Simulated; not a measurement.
La2Cu2SeSO2: single-point calculation

- system: La2Cu2SeSO2 (P4mm, 8 atoms in the cell)
- method: DFT PBE+U, scalar-relativistic, plane waves, PAW, Ueff = 4 eV on Cu d; Ueff = 5.5 eV on S p, no spin polarisation

The structure derives from a Materials Project entry. Figures and captions count atoms from 1; the log counts them from 0 in places.

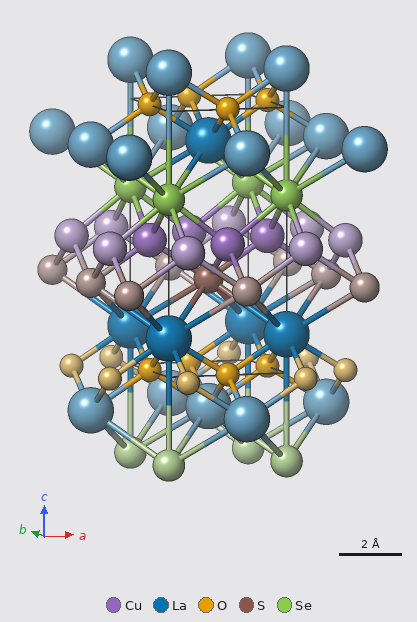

Fig. 1: The input geometry (ball-and-stick view of the cell of the calculation, seen slightly off an axis; neighbours outside the cell are drawn fainter). An atom can appear more than once, as a periodic image.

Input file
```yaml
crystal:
  lattice:
    - [4.04942325, 0.0, 0.0]
    - [0.0, 4.04942325, 0.0]
    - [0.0, 0.0, 8.74222096]
  atoms:
    - { symbol: Cu, position: [0.0, 0.5, 0.491626] }
    - { symbol: Cu, position: [0.5, 0.0, 0.491626] }
    - { symbol: La, position: [0.5, 0.5, 0.858847] }
    - { symbol: La, position: [0.0, 0.0, 0.145897] }
    - { symbol: O, position: [0.0, 0.5, 0.002592] }
    - { symbol: O, position: [0.5, 0.0, 0.002592] }
    - { symbol: S, position: [0.5, 0.5, 0.338667] }
    - { symbol: Se, position: [0.0, 0.0, 0.668151] }
basis:
  ecutwfc: 420
kpoints:
  mp_grid: { grid: [4, 4, 2] }
hamiltonian:
  xc: pbe
  hubbard:
    sites: [{ species: Cu, l: d, u_eff: 4.0 }, { species: S, l: p, u_eff: 5.5 }]
scf:
  occupations: { method: gaussian, width: 0.1 }
output:
  forces: true
  stress: true
  eigenvalues: true
```

Command:
```bash
dft run input.yaml --threads 8 --pin off --max-ram 14336MiB --backend cpu --events-out ev --progress --plain --runs-dir out
```

Log
```
Cu: projections on atomic orbitals take those of the free atom [Ne] 3s2 3p6 3d10 4s1, of charge +0.00 (hamiltonian.pseudopotentials.projection_atoms); the dataset's partial waves leave at most 2.0e-6 of an orbital's norm unspanned inside its sphere
La: projections on atomic orbitals take those of the free atom [Kr 4d10] 4f0 5s2 5p6 5d1 6s2, of charge +0.00 (hamiltonian.pseudopotentials.projection_atoms); the dataset's partial waves leave at most 1.9e-5 of an orbital's norm unspanned inside its sphere
O: projections on atomic orbitals take those of the free atom [He] 2s2 2p4, of charge +0.00 (hamiltonian.pseudopotentials.projection_atoms); the dataset's partial waves leave at most 1.9e-8 of an orbital's norm unspanned inside its sphere
S: projections on atomic orbitals take those of the free atom [Ne] 3s2 3p4, of charge +0.00 (hamiltonian.pseudopotentials.projection_atoms); the dataset's partial waves leave at most 1.6e-7 of an orbital's norm unspanned inside its sphere
Se: projections on atomic orbitals take those of the free atom [Ar] 3d10 4s2 4p4, of charge +0.00 (hamiltonian.pseudopotentials.projection_atoms); the dataset's partial waves leave at most 2.3e-6 of an orbital's norm unspanned inside its sphere
Engine: dft, x86_64-unknown-linux-gnu
Pseudopotentials: kind: paw
Pseudopotential: Cu, paw, valence charge 19, recommended cutoff 420 eV (normal), Cu.paw
Pseudopotential: La, paw, valence charge 11, recommended cutoff 420 eV (normal), La.paw
Pseudopotential: O, paw, valence charge 6, recommended cutoff 420 eV (normal), O.paw
Pseudopotential: S, paw, valence charge 6, recommended cutoff 420 eV (normal), S.paw
Pseudopotential: Se, paw, valence charge 16, recommended cutoff 420 eV (normal), Se.paw
Functional definition: PBE
  parameter kappa = 0.804
  parameter beta = 0.06672455060314922
  exchange = pbe_x(kappa = kappa, mu = beta*pi^2/3)
  correlation = pbe_c(beta = beta)
Crystal: 8 atoms, lattice volume = 143.353 Å³
Basis set: ecut = 420 eV, 2781 PW (Γ), exchange–correlation on 60×60×120 points (8 copies of the dense FFT grid, shifted against one another)
Bands: 57, of which v1, the nominal top of the filled ones, is band 47 counted from 1 (46 counted from 0)
Symmetry: 8 space group operations
Space group: P4mm (ITA 99), of the structure as read, at distance tolerance 5.2e-5 Å
k-points: 12 of 32
Non-local potential: Cu, projectors of the file, l = 0: 3, l = 1: 2, l = 2: 3, l = 3: 1
Non-local potential: La, projectors of the file, l = 0: 3, l = 1: 2, l = 2: 2, l = 3: 3
Non-local potential: O, projectors of the file, l = 0: 2, l = 1: 2, l = 2: 1
Non-local potential: S, projectors of the file, l = 0: 2, l = 1: 2, l = 2: 2
Non-local potential: Se, projectors of the file, l = 0: 2, l = 1: 2, l = 2: 3, l = 3: 1
PAW form: soft (Blöchl's): semilocal exchange-correlation on the pseudo side does not see the compensation charge
PAW one-centre angular grid: Cu, 590 points (default); XC on 64 Gauss nodes
PAW one-centre angular grid: La, 590 points (default); XC on 64 Gauss nodes
PAW one-centre angular grid: O, 110 points (default); XC on 64 Gauss nodes
PAW one-centre angular grid: S, 110 points (default); XC on 64 Gauss nodes
PAW one-centre angular grid: Se, 590 points (default); XC on 64 Gauss nodes
Initial density: superposition of atomic densities (chi_scale 0.1, normalization cell, long waves of neutral atoms under a Hubbard term (reshape's long-wave potential 0.42 eV rms, cloud 3.27 Å wide))
Initial wavefunctions: pseudopotential atomic-orbital guess
Functional: x = pbe(κ = 0.804, μ = 0.2195149727645171), c = pbe(β = 0.06672455060314922)
SCF iter   1: F=—  HF=-33265.445383 eV  |F-HF|=—  |Δ(HF+E_count)|=         —  Δρ=5.34e-2  dr2=5.53e0  ethr=3.10e-3  ⟨swp⟩=5.8  Hψ=2244  notcnv=0
preconditioner: auto → Resta (q_TF=auto, 2.543 Å⁻¹)  ε∞=8.8  [insulator: Δε(μ)=0.946 eV  Ē_g=8.893 eV  σ=0.100 eV  W_gap=1.00  n_scr=38 (ndim 8)  ℏωp=24.8 eV  f_vac=0.000  D(μ)=0.00/eV (n_scr^D=0)  ε∞_Penn≈8.8]
SCF iter   2: F=—  HF=-33264.962550 eV  |F-HF|=—  |Δ(HF+E_count)|=   4.83e-1  Δρ=2.28e-2  dr2=1.10e0  ethr=3.10e-3  ⟨swp⟩=4.2  Hψ=1324  notcnv=0  defer=46
SCF iter   3: F=—  HF=-33264.917488 eV  |F-HF|=—  |Δ(HF+E_count)|=   4.51e-2  Δρ=1.48e-2  dr2=3.76e-1  ethr=1.17e-3  ⟨swp⟩=3.0  Hψ=1144  notcnv=0  defer=46
SCF iter   4: F=—  HF=-33264.915826 eV  |F-HF|=—  |Δ(HF+E_count)|=   1.66e-3  Δρ=1.07e-2  dr2=1.12e-1  ethr=4.00e-4  ⟨swp⟩=3.1  Hψ=1176  notcnv=0  defer=61
SCF iter   5: F=—  HF=-33264.896077 eV  |F-HF|=—  |Δ(HF+E_count)|=   1.97e-2  Δρ=4.27e-3  dr2=2.21e-2  ethr=1.19e-4  ⟨swp⟩=2.1  Hψ=1232  notcnv=0  defer=61
SCF iter   6: F=—  HF=-33264.896051 eV  |F-HF|=—  |Δ(HF+E_count)|=   2.60e-5  Δρ=1.27e-3  dr2=3.55e-3  ethr=2.35e-5  ⟨swp⟩=2.0  Hψ=1056  notcnv=0  defer=61
SCF iter   7: F=—  HF=-33264.897420 eV  |F-HF|=—  |Δ(HF+E_count)|=   1.37e-3  Δρ=4.12e-4  dr2=4.38e-4  ethr=3.78e-6  ⟨swp⟩=2.0  Hψ=1083  notcnv=0  defer=61
SCF iter   8: F=—  HF=-33264.897574 eV  |F-HF|=—  |Δ(HF+E_count)|=   1.54e-4  Δρ=1.72e-4  dr2=6.61e-5  ethr=4.66e-7  ⟨swp⟩=2.0  Hψ=1176  notcnv=0  defer=61
SCF iter   9: F=—  HF=-33264.897598 eV  |F-HF|=—  |Δ(HF+E_count)|=   2.45e-5  Δρ=1.00e-4  dr2=1.28e-5  ethr=7.04e-8  ⟨swp⟩=2.0  Hψ=1107  notcnv=0  defer=61
SCF iter  10: F=—  HF=-33264.897599 eV  |F-HF|=—  |Δ(HF+E_count)|=   5.60e-7  Δρ=2.60e-5  dr2=1.07e-6  ethr=1.36e-8  ⟨swp⟩=2.0  Hψ=892  notcnv=0  defer=61
SCF iter  11: F=—  HF=-33264.897599 eV  |F-HF|=—  |Δ(HF+E_count)|=   2.62e-7  Δρ=1.80e-5  dr2=4.86e-7  ethr=1.13e-9  ⟨swp⟩=2.0  Hψ=1045  notcnv=0  defer=61
SCF iter  12: F=—  HF=-33264.897599 eV  |F-HF|=—  |Δ(HF+E_count)|=   2.74e-8  Δρ=1.09e-5  dr2=1.38e-7  ethr=5.17e-10  ⟨swp⟩=2.2  Hψ=1076  notcnv=0  defer=61
SCF iter  13: F=-33264.897599 eV  HF=-33264.897599 eV  |F-HF|=9.87e-9  |Δ(HF+E_count)|=   2.80e-8  Δρ=3.68e-6  dr2=1.60e-8  ethr=1.06e-10  ⟨swp⟩=13.2  Hψ=3518  notcnv=0
SCF 1 converged in 13 iterations: F = -33264.897599 eV  dr2 = 1.60e-8
  greatest PAW one-centre occupation: 1.000 electrons in one spin orbital (limit 2), on the Cu atom at site 1 (counted from 0), in its partial waves of l = 0
```

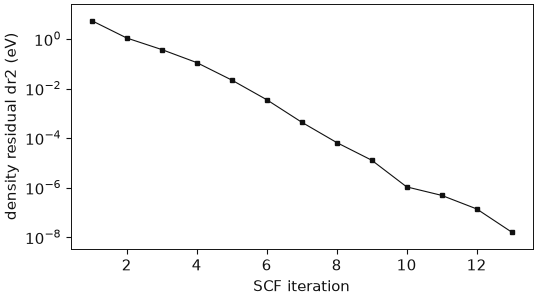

Fig. 2: Convergence of the self-consistent field: density residual dr2 against the SCF iteration. The residual falls at every step.

```
SCF converged after 13 iterations
Free energy (F): -33264.897599 eV
Harris-Foulkes:  -33264.897599 eV  (|F-HF|=9.87e-9)
Internal energy: -33264.897599 eV  (E = F + TS)
E sigma→0 (E₀):  -33264.897599 eV
Fermi energy:    11.864792 eV
--- Per-component energies (eV) ---
  E_band       = -1265.577087
  E_kinetic    = 1567.179043
  E_local      = -16855.769221  (includes V_loc(G=0)·N_el)
  E_nonlocal   = 530.356693
  E_hartree    = 7689.822298
  E_xc         = -807.250779
  E_vxc        = -900.919760  (∫ρ·V_xc dr)
  E_hubbard    = 2.558833  (on-site DFT+U / exact-exchange correction)
  E_vhub       = -48.457134  (the Hubbard potential's part of the band-sum identity)
  E_paw        = -17013.635317  (= ΣΔE_a)
  E_vpaw       = -937.632636  (= ΣTr[D̂ρ^β])
  E_aug_tail   = 0.004800  (compensation charges beyond the density's cutoff)
  E_ewald      = -8378.163948
  E_smearing   = -0.000000  (= −TS)
  E_closure    = -0.000000  (closes the sum)
  Σ components = -33264.897599   (vs F -33264.897599, Δ=0.00e0)
--- Forces (eV/Å), atoms counted from 1 ---
  atom   1  Cu    -0.00000000     0.00000000     0.02005250
  atom   2  Cu     0.00000000     0.00000000     0.02005250
  atom   3  La    -0.00000000     0.00000000     0.16874587
  atom   4  La    -0.00000000     0.00000000    -0.46898643
  atom   5  O     -0.00000000     0.00000000     0.08964419
  atom   6  O      0.00000000     0.00000000     0.08964419
  atom   7  S      0.00000000     0.00000000     0.16399727
  atom   8  Se    -0.00000000     0.00000000    -0.08319152
  max |Σ_I F_I| component: 4.14e-5 eV/Å
--- Stress (GPa, compression-positive) ---
       -0.081135       0.000000      -0.000000
        0.000000      -0.081135       0.000000
       -0.000000       0.000000       0.543984
  P = ⅓ Tr σ = 0.1272 GPa (1.272 kbar)
--- Band table (eV; the first three rows and the last of 12) ---
  k-point 0: bands = ["-99.7105", "-99.7049", "-57.1460", "-57.1460", "-57.1336", "-57.1310", "-57.0912", "-57.0912", "-36.1546", "-36.1544", "-36.1544", "-36.1411", "-36.1405", "-20.7379", "-20.5005", "-7.7403", "-6.3392", "-4.5252", "-4.5252", "-4.2683", "-4.0834", "-4.0834", "-3.0534", "-1.6460", "-0.8063", "5.5112", "6.0312", "6.2004", "6.2004", "7.0212", "7.0886", "7.0886", "7.2106", "7.2169", "7.4823", "7.4823", "8.0532", "8.3405", "8.4565", "8.6182", "8.6182", "8.7876", "8.8480", "8.8480", "10.3184", "10.7471", "10.7471", "12.9794", "13.0660", "13.5100", "13.5547", "14.0225", "14.1742", "14.1742", "14.2165", "14.2408", "14.2408"]
  k-point 1: bands = ["-99.7102", "-99.7049", "-57.1461", "-57.1461", "-57.1336", "-57.1310", "-57.0912", "-57.0912", "-36.1546", "-36.1544", "-36.1544", "-36.1411", "-36.1405", "-20.7373", "-20.5009", "-7.7390", "-6.3392", "-4.5253", "-4.5253", "-4.3042", "-4.0832", "-4.0832", "-2.9582", "-1.7433", "-0.7650", "5.2772", "6.1829", "6.1829", "6.2819", "6.9976", "7.1900", "7.1900", "7.2106", "7.2293", "7.3997", "7.3997", "8.0949", "8.4565", "8.4605", "8.4605", "8.6015", "8.7876", "9.0784", "9.0784", "9.8365", "10.6365", "10.6365", "13.0431", "13.3972", "13.4488", "13.7073", "14.0218", "14.2102", "14.2102", "14.2376", "14.2820", "14.2820"]
  k-point 2: bands = ["-99.7102", "-99.7064", "-57.1457", "-57.1456", "-57.1336", "-57.1316", "-57.0918", "-57.0916", "-36.1546", "-36.1544", "-36.1544", "-36.1410", "-36.1406", "-20.6951", "-20.4991", "-7.7975", "-7.0519", "-4.4381", "-4.3822", "-4.2624", "-4.1162", "-3.8700", "-2.7323", "-1.6431", "-0.7482", "5.6473", "5.8415", "6.2193", "6.4937", "6.8634", "7.1678", "7.2536", "7.3349", "7.3856", "7.4277", "7.6364", "8.0283", "8.2073", "8.2494", "8.2688", "8.2881", "8.3361", "8.7913", "9.3060", "9.8573", "10.0980", "10.5442", "13.4308", "13.5155", "13.8930", "14.0265", "14.0892", "14.1320", "14.1887", "14.2326", "14.2660", "14.2839"]
  k-point 11: bands = ["-99.7109", "-99.7109", "-57.1530", "-57.1371", "-57.1333", "-57.1333", "-57.1013", "-57.0828", "-36.1544", "-36.1544", "-36.1544", "-36.1407", "-36.1407", "-20.5920", "-20.4548", "-8.0433", "-8.0433", "-4.5712", "-4.4874", "-4.4874", "-4.4478", "-2.4618", "-2.4618", "-1.4587", "-0.5737", "5.2231", "5.2231", "6.3295", "6.7343", "6.9666", "6.9666", "7.5368", "7.5984", "7.5984", "7.6523", "7.9932", "8.2355", "8.2622", "8.4249", "8.4249", "8.4726", "8.5091", "8.6840", "8.6840", "8.7998", "9.0997", "9.0997", "13.8227", "14.0301", "14.0301", "14.0761", "14.1599", "14.1599", "14.3107", "14.3445", "14.3808", "14.3808"]
Occupation matrices written to [file]
```

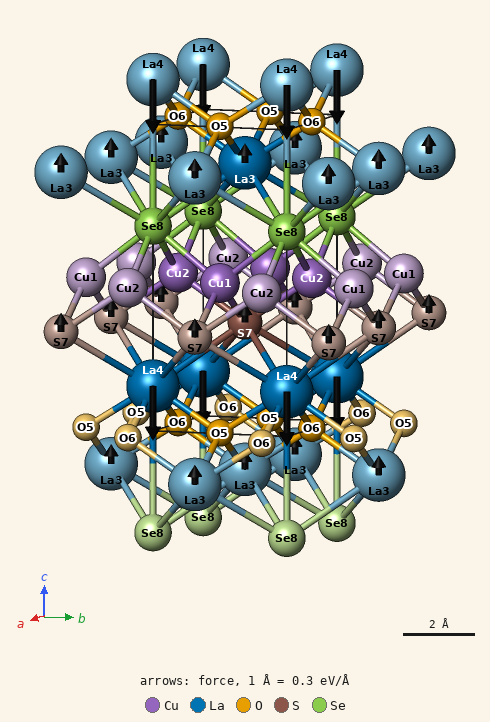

Fig. 3: Forces on the atoms as black arrows (ball-and-stick view of the cell of the calculation, seen slightly off an axis; neighbours outside the cell are drawn fainter; atoms are numbered from 1 in the order of the input); the smallest are left out. The largest act on La4 (0.47 eV/Å); La3 (0.17 eV/Å); S7 (0.16 eV/Å). The geometry is not a stationary point of this energy.

Key numbers

- outcome: converged
- space group (tolerance 0.01 Å): P4mm (99)
- electrons treated: 94
- free energy: −33264.8976 eV
- Fermi energy: 11.865 eV
- gap on the k-point mesh: 2.23 eV
- pressure: 0.13 GPa
- largest force (length of the vector): 0.469 eV/Å
- hardware: 8 threads of AMD EPYC (Zen 5), 32 GiB of memory available, shared host
- wall time: 1.4 s (CPU time 9.2 s)
- peak memory: 0.93 GiB
